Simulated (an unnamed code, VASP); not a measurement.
## Cross-check of CaSi2 between VASP and the unnamed code

Aim: how closely do two programs agree when they are given the same cell, functional and k mesh? The cell is taken from a series of runs on this material, whose earlier steps may have relaxed or scaled it; both programs get it as it stands.

Main program and level: unnamed code; plane waves, with VASP 6.6.1 beside it; single point at PBEsol.

### 1. Set-up

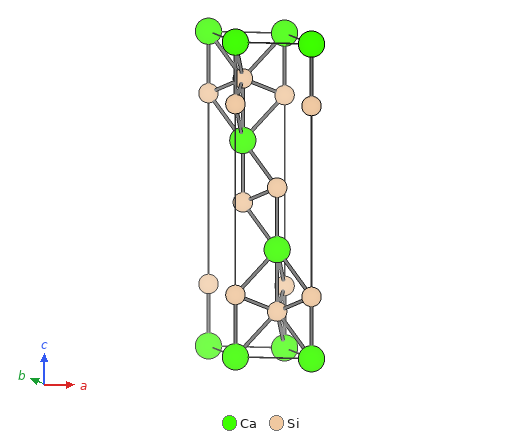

Start, viewed slightly off an axis; calcium green, silicon light orange. This picture shows the conventional cell, with its axes. Some periodic images of atoms are drawn too.

Structure file:

```cif
data_structure
_symmetry_space_group_name_H-M 'P 1'
_symmetry_Int_Tables_number 1
_cell_length_a 5.7248
_cell_length_b 5.7248
_cell_length_c 5.7248
_cell_angle_alpha 39.173
_cell_angle_beta 39.173
_cell_angle_gamma 39.173
_cell_volume 67.35
loop_
_atom_site_label
_atom_site_type_symbol
_atom_site_fract_x
_atom_site_fract_y
_atom_site_fract_z
_atom_site_occupancy
Ca1 Ca 0.00000 0.00000 0.00000 1
Si2 Si 0.19684 0.19684 0.19684 1
Si3 Si 0.80316 0.80316 0.80316 1
```

### 2. The unnamed code: single point, PBEsol

The unnamed code runs on its default PAW (the set named soft_2) files.

With cell and atoms fixed, the geometry can't cause a difference; cores, projectors, grids and the points listed under the comparison can.

The input, input.yaml:

```yaml
crystal:
  lattice:
    - [1.9191307342, 1.108010646, 5.2785132902]
    - [-1.9191307342, 1.108010646, 5.2785132902]
    - [0.0, -2.216021292, 5.2785132902]
  atoms:
    - { symbol: Ca, position: [0.0, 0.0, 0.0] }
    - { symbol: Si, position: [0.19683955, 0.19683955, 0.19683955] }
    - { symbol: Si, position: [0.80316045, 0.80316045, 0.80316045] }
kpoints:
  mp_grid: { grid: [8, 8, 8] }
scf:
  occupations: { method: fermi_dirac, width: 0.05 }
  n_extra_bands: 4
hamiltonian:
  xc: pbesol
  pseudopotentials: { kind: paw }
output:
  forces: true
  stress: true
```

Command:

```bash
> dft run input.yaml --threads 2 --pin off --max-ram 6144MiB --backend cpu --events-out ev --progress --plain --runs-dir out
```

Numbers of over 12 decimals in the logs are rounded to 6 here.

The program printed:

```text
basis.fft_grid_basis auto: the FFT boxes are laid along the combinations [[1, 0, -1], [0, 1, -1], [0, 0, 1]] of the cell's own vectors, 3.838, 3.838 and 5.725 Å long. The dense box has 27×27×40 points. Along the cell's own vectors, as sized, it would have 40×40×40, 2.19 times as many. Of the 12 symmetry operations that the crystal satisfies within crystal.symmetry.tolerance (time reversal apart; of a slab, those that [...]
scf.n_extra_bands = 4 over 9 filled bands (N_el = 18.0): the run solves 13 bands
Engine: dft, aarch64-unknown-linux-gnu
Pseudopotentials: kind: paw
Pseudopotential: Ca, paw, valence charge 10, recommended cutoff 420 eV (normal), Ca.paw
Pseudopotential: Si, paw, valence charge 4, recommended cutoff 420 eV (normal), Si.paw
Functional definition: PBEsol
  exchange = pbesol_x
  correlation = pbesol_c
Crystal: 3 atoms, lattice volume = 67.346 Å³
Basis set: ecut = 420 eV, 1325 PW (Γ), FFT grids on a1−a3, a2−a3, a3, exchange–correlation on 54×54×80 points (8 copies of the dense FFT grid, shifted against one another)
Bands: 13, of which v1, the nominal top of the filled ones, is band 9 counted from 1 (8 counted from 0)
Symmetry: 12 space group operations
Space group: R-3m (ITA 166), of the structure as read, at distance tolerance 4.1e-5 Å
k-points: 65 of 512
Non-local potential: Ca, projectors of the file, l = 0: 3, l = 1: 2, l = 2: 2
Non-local potential: Si, projectors of the file, l = 0: 2, l = 1: 2, l = 2: 2
PAW form: soft (Blöchl's): semilocal exchange-correlation on the pseudo side does not see the compensation charge
PAW frozen core: Ca, regenerated for the run's functional, and the local potential with it (the file was generated under x = pbe(κ = 0.804, μ = 0.219515), c = pbe(β = 0.066725))
PAW frozen core: Si, regenerated for the run's functional, and the local potential with it (the file was generated under x = pbe(κ = 0.804, μ = 0.219515), c = pbe(β = 0.066725))
PAW one-centre angular grid: Ca, 110 points (default); XC on 64 Gauss nodes
PAW one-centre angular grid: Si, 110 points (default); XC on 64 Gauss nodes
Initial density: superposition of atomic densities (neutral atoms: chi_scale 0, normalization atom), corrected by the library's trained network
Initial wavefunctions: pseudopotential atomic-orbital guess
Functional: x = pbesol(κ = 0.804, μ = 0.123457), c = pbesol(β = 0.046)
SCF iter   1: F=—  HF=-3037.960246 eV  |F-HF|=—  |Δ(HF+E_count)|=         —  Δρ=2.46e-3  dr2=3.91e-3  ethr=1.77e-3  ⟨swp⟩=7.5  Hψ=6246  notcnv=0
preconditioner: auto → Kerker (q_TF=auto, 2.190 Å⁻¹)  [metal: Δε(μ)=0.027 eV  Ē_g=6.848 eV  σ=0.050 eV  W_gap=0.13  n_scr=14 (ndim 8)  ℏωp=14.3 eV  f_vac=0.000  D(μ)=0.91/eV (n_scr^D=2)]
SCF iter   2: F=—  HF=-3037.959895 eV  |F-HF|=—  |Δ(HF+E_count)|=   3.51e-4  Δρ=1.44e-3  dr2=1.44e-3  ethr=2.17e-5  ⟨swp⟩=2.2  Hψ=1681  notcnv=0
SCF iter   3: F=—  HF=-3037.959732 eV  |F-HF|=—  |Δ(HF+E_count)|=   1.63e-4  Δρ=2.58e-4  dr2=9.36e-5  ethr=8.02e-6  ⟨swp⟩=2.0  Hψ=1403  notcnv=0
SCF iter   4: F=—  HF=-3037.959725 eV  |F-HF|=—  |Δ(HF+E_count)|=   7.05e-6  Δρ=1.03e-4  dr2=2.14e-5  ethr=5.20e-7  ⟨swp⟩=1.8  Hψ=1040  notcnv=0
SCF iter   5: F=—  HF=-3037.959723 eV  |F-HF|=—  |Δ(HF+E_count)|=   2.84e-6  Δρ=2.12e-5  dr2=7.32e-7  ethr=1.19e-7  ⟨swp⟩=2.0  Hψ=1047  notcnv=0
SCF iter   6: F=-3037.959722 eV  HF=-3037.959722 eV  |F-HF|=3.28e-8  |Δ(HF+E_count)|=   6.18e-8  Δρ=5.39e-6  dr2=5.70e-8  ethr=5.56e-10  ⟨swp⟩=4.2  Hψ=2836  notcnv=0
SCF 1 converged in 6 iterations: F = -3037.959722 eV  dr2 = 5.70e-8
  greatest PAW one-centre occupation: 0.995 electrons in one spin orbital (limit 2), on the Ca atom at site 0 (counted from 0), in its partial waves of l = 0
SCF converged after 6 iterations
Free energy (F): -3037.959722 eV
Harris-Foulkes:  -3037.959722 eV  (|F-HF|=3.28e-8)
Internal energy: -3037.952440 eV  (E = F + TS)
E sigma→0 (E₀):  -3037.956081 eV
Entropy (-TS):   -0.007283 eV (-2.428 meV/atom)
Fermi energy:    7.234767 eV
--- Per-component energies (eV) ---
  E_band       = -128.079217
  E_kinetic    = 358.131028
  E_local      = -839.947666  (includes V_loc(G=0)·N_el)
  E_nonlocal   = 116.352308
  E_hartree    = 285.471560
  E_xc         = -245.217514
  E_vxc        = -264.032035  (∫ρ·V_xc dr)
  E_paw        = -1834.427252  (= ΣΔE_a)
  E_vpaw       = -69.529434  (= ΣTr[D̂ρ^β])
  E_aug_tail   = 0.000007  (compensation charges beyond the density's cutoff)
  E_ewald      = -878.496827
  E_core_change = 0.181916  (= ΣΔE_core)
  E_smearing   = -0.007283  (= −TS)
  E_closure    = -0.000000  (closes the sum)
  Σ components = -3037.959722   (vs F -3037.959722, Δ=0.00e0)
--- Forces (eV/Å), atoms counted from 1 ---
  atom   1  Ca     0.00000000    -0.00000000    -0.00000000
  atom   2  Si    -0.00000000     0.00000000     0.07265711
  atom   3  Si     0.00000000    -0.00000000    -0.07265711
  max |Σ_I F_I| component: 1.85e-17 eV/Å
--- Stress (GPa, compression-positive) ---
       -1.403023      -0.000000      -0.000000
       -0.000000      -1.403023       0.000000
       -0.000000       0.000000      -1.669121
  P = ⅓ Tr σ = -1.4917 GPa (-14.917 kbar)
```

Wall time 1.6 s (2 threads of Arm Neoverse V1, shared host); peak memory 0.34 GiB.

The column dr2 measures how far the density is from self-consistency, as an energy; F and HF (Harris–Foulkes) agree once it is small.

The run ends at a pressure of -1.49 GPa, with forces up to 0.073 eV/Å.

### 3. VASP: single point, PBEsol

The same cell, functional, mesh and smearing now go to VASP, with its own data sets and cutoff.

Lines of VASP's logs that name or quote its potential files are left out.

The input, INCAR:

```
SYSTEM = CaSi2
PREC = Accurate
ENCUT = 400
EDIFF = 1E-06
NELM = 100
ISMEAR = -1
SIGMA = 0.05
LREAL = .FALSE.
ALGO = Normal
GGA = PS
NBANDS = 15
LORBIT = 11
LWAVE = .FALSE.
LCHARG = .FALSE.
KPAR = 4
ISIF = 2
```

The input, POSCAR:

```
CaSi2
1.0
    1.9191307342      1.1080106460      5.2785132902
   -1.9191307342      1.1080106460      5.2785132902
    0.0000000000     -2.2160212920      5.2785132902
Ca Si
1 2
Direct
    0.0000000000      0.0000000000      0.0000000000
    0.1968395500      0.1968395500      0.1968395500
    0.8031604500      0.8031604500      0.8031604500
```

The input, KPOINTS:

```
Automatic mesh
0
Gamma
8 8 8
0 0 0
```

The projector-augmented-wave data sets are Ca_sv and Si (PBE family, release 64).

Command:

```bash
> mpirun -np 4 vasp_std
```

The program printed:

```text
[banner, memory and clock lines left out]
running    4 mpi-ranks, on    1 nodes
 distrk:  each k-point on    1 cores,    4 groups
 distr:  one band on    1 cores,    1 groups

 POSCAR found type information on POSCAR CaSi
 POSCAR found :  2 types and       3 ions
|                                                                             |
|               ----> ADVICE to this user running VASP <----                  |
|                                                                             |
|     You enforced a specific xc type in the INCAR file but a different       |
|     [... a line on the potential file left out ...]
|     I HOPE YOU KNOW WHAT YOU ARE DOING!                                     |
|                                                                             |

 LDA part: xc-table for (Slater+PW92), standard interpolation
 POSCAR, INCAR and KPOINTS ok, starting setup
 FFT: planning ... GRIDC
 FFT: planning ... GRID_SOFT
 FFT: planning ... GRID
 WAVECAR not read
 entering main loop
       N       E                     dE             d eps       ncg     rms          rms(c)
DAV:   1     0.782743623511E+02    0.78274E+02   -0.70372E+03  1950   0.880E+02
DAV:   2    -0.122135042191E+02   -0.90488E+02   -0.88086E+02  2398   0.221E+02
DAV:   3    -0.150098372328E+02   -0.27963E+01   -0.27811E+01  3328   0.356E+01
DAV:   4    -0.150940981600E+02   -0.84261E-01   -0.84230E-01  2554   0.529E+00
DAV:   5    -0.150961868864E+02   -0.20887E-02   -0.20886E-02  3155   0.710E-01    0.555E+00
DAV:   6    -0.149278127970E+02    0.16837E+00   -0.12697E-01  2608   0.193E+00    0.326E+00
DAV:   7    -0.148646530690E+02    0.63160E-01   -0.14430E-01  2610   0.235E+00    0.299E-01
DAV:   8    -0.148642440451E+02    0.40902E-03   -0.21680E-02  2637   0.704E-01    0.154E-01
DAV:   9    -0.148643571822E+02   -0.11314E-03   -0.12604E-03  2604   0.205E-01    0.878E-02
DAV:  10    -0.148644003887E+02   -0.43206E-04   -0.26717E-04  2675   0.818E-02    0.177E-02
DAV:  11    -0.148643957989E+02    0.45898E-05   -0.22048E-05  2776   0.355E-02    0.160E-02
DAV:  12    -0.148643961389E+02   -0.34001E-06   -0.11602E-06  1648   0.679E-03
   1 F= -.14864396E+02 E0= -.14860755E+02  d E =-.728327E-02
```

Parts of OUTCAR (step 3):

```text
ion  position               nearest neighbor table
   1  0.000  0.000  0.000-   3 3.10   2 3.10   3 3.10   3 3.10   2 3.10   2 3.10   3 3.12   2 3.12

  LATTYP: Found a trigonal (rhomboedric) cell.
 ALAT       =     5.7248102957
 COS(alpha) =     0.7752410902

 Subroutine GETGRP returns: Found 12 space group operations
 (whereof 12 operations were pure point group operations)

The static configuration has the point symmetry D_3d.

 Found     65 irreducible k-points:

   k-points           NKPTS =     65   k-points in BZ     NKDIM =     65   number of bands    NBANDS=     15

   dimension x,y,z NGX =    40 NGY =   40 NGZ =   40
   dimension x,y,z NGXF=    80 NGYF=   80 NGZF=   80

   ENCUT  =  400.0 eV  29.40 Ry    5.42 a.u.   9.34  9.34  9.34*2*pi/ulx,y,z

   NELECT =      18.0000    total number of electrons

 k-points in reciprocal lattice and weights: Automatic mesh
   0.00000000  0.00000000  0.00000000       0.002
   0.12500000  0.00000000  0.00000000       0.012
   0.25000000  0.00000000  0.00000000       0.012
   0.37500000 -0.00000000  0.00000000       0.012
   0.50000000  0.00000000  0.00000000       0.006
   0.12500000  0.12500000  0.00000000       0.012
   0.25000000  0.12500000  0.00000000       0.023
   0.37500000  0.12500000  0.00000000       0.023
   0.50000000  0.12500000  0.00000000       0.023
[...]
-0.37500000  0.50000000  0.37500000       0.012
   0.50000000  0.50000000  0.50000000       0.002

 average (electrostatic) potential at core
       1 -44.4271       2 -83.8620       3 -83.8620

 E-fermi :   5.1370

 k-point     1 :       0.0000    0.0000    0.0000
  band No.  band energies     occupation
    ...
      5      -6.0472      2.00000
      6       0.8991      2.00000
      7       2.7663      2.00000
      8       4.1788      2.00000
      9       4.1788      2.00000
     10       7.0814      0.00000
     11       8.0918      0.00000
     12       8.0918      0.00000
     13       8.0927      0.00000
     14       8.0927      0.00000
    ...

 k-point     2 :       0.1250    0.0000    0.0000
  band No.  band energies     occupation
    ...
      5      -5.8518      2.00000
      6       0.8605      2.00000
      7       3.0086      2.00000
      8       3.1123      2.00000
      9       3.8695      2.00000
     10       7.3001      0.00000
     11       7.6748      0.00000
     12       7.9009      0.00000
     13       8.5425      0.00000
     14       9.0865      0.00000
    ...

 k-point     3 :       0.2500    0.0000    0.0000
  band No.  band energies     occupation
    ...
      5      -5.2834      2.00000
      6       0.3282      2.00000
      7       1.9952      2.00000
      8       3.3031      2.00000
      9       3.6047      2.00000
     10       6.2830      0.00000
     11       6.9042      0.00000
     12       8.2296      0.00000
     13       8.2873      0.00000
     14       9.3914      0.00000
    ...

  Total       -0.5489664     -0.5489664     -0.6389566      0.0000000     -0.0000000      0.0000000
  in kB      -13.0600543    -13.0600543    -15.2009453      0.0000000     -0.0000000      0.0000000
  external PRESSURE =     -13.7736846 kB  Pullay stress =       0.0000000 kB

  energy-cutoff  :      400.00
  volume of cell :       67.35
      direct lattice vectors                 reciprocal lattice vectors
     1.919130734  1.108010646  5.278513290     0.260534622  0.150419734  0.063149094
    -1.919130734  1.108010646  5.278513290    -0.260534622  0.150419734  0.063149094
     0.000000000 -2.216021292  5.278513290     0.000000000 -0.300839468  0.063149094

 POSITION                                       TOTAL-FORCE (eV/Angst)
 -----------------------------------------------------------------------------------
      0.00000      0.00000      0.00000        -0.000000      0.000000      0.000000
      0.00000      0.00000      3.11706         0.000000      0.000000      0.070359
      0.00000      0.00000     12.71848         0.000000      0.000000     -0.070359
 -----------------------------------------------------------------------------------
    total drift:                               -0.000000     -0.000000     -0.000000

  FREE ENERGIE OF THE ION-ELECTRON SYSTEM (eV)
  ---------------------------------------------------
  free  energy   TOTEN  =       -14.8643961389 eV

  energy  without entropy=      -14.8571128731  energy(sigma->0) =      -14.86075451

 total charge
# of ion       s       p       d       tot
------------------------------------------
    1        2.042   5.848   0.277   8.167
    2        0.766   0.895   0.000   1.661
    3        0.766   0.895   0.000   1.661
--------------------------------------------------
tot          3.574   7.639   0.277  11.490

[... 3 further parts left out ...]
```

The run ends at a pressure of -1.38 GPa, with forces up to 0.070 eV/Å.

### 4. Differences

Known differences besides the PAW data sets themselves: the cutoff is 420 eV in the unnamed code and 400 eV in VASP; the unnamed code makes its cores anew for this functional, VASP keeps those of its PBE data sets; VASP leaves aspherical gradient terms in its spheres out (LASPH is not set), the unnamed code keeps them. Total energies have different zeros and are not compared.

The two programs side by side:

```
      quantity  unnamed  VASP  difference
pressure (GPa)   -1.49  -1.38       -0.11
```

Forces (eV/Å; atoms numbered as in POSCAR):

```csv
atom,"unnamed code x, y, z","VASP x, y, z"
Ca1,"0.000, 0.000, 0.000","0.000, 0.000, 0.000"
Si2,"0.000, 0.000, 0.073","0.000, 0.000, 0.070"
Si3,"0.000, 0.000, -0.073","0.000, 0.000, -0.070"
```

The forces differ by 1.1 meV/Å r.m.s., which is 3.3 % of the r.m.s. force of 0.03 eV/Å (both taken over all components).

### 5. Results

| Quantity | Value |
| --- | --- |
| r.m.s. force difference (single point, PBEsol) | 1.1 meV/Å |

The r.m.s. force difference is 1.1 meV/Å (single point, PBEsol), within the 12 meV/Å picked in this series as the mark of a large difference. How closely two codes agree says nothing of how well the functional describes the real material.

[Lines on the potential files, build, host, timing and source positions are cut from VASP's logs without a mark.]

[Logs are printed without paths, hosts, clocks, repeated set-up lines and the standing remarks that a program may print on its own settings, such as how far it seeks lower states.]

[Hosts, paths, dates, database ids (printed as entryN), source tags and the programs' standing remarks are cut or masked in the printed files.]
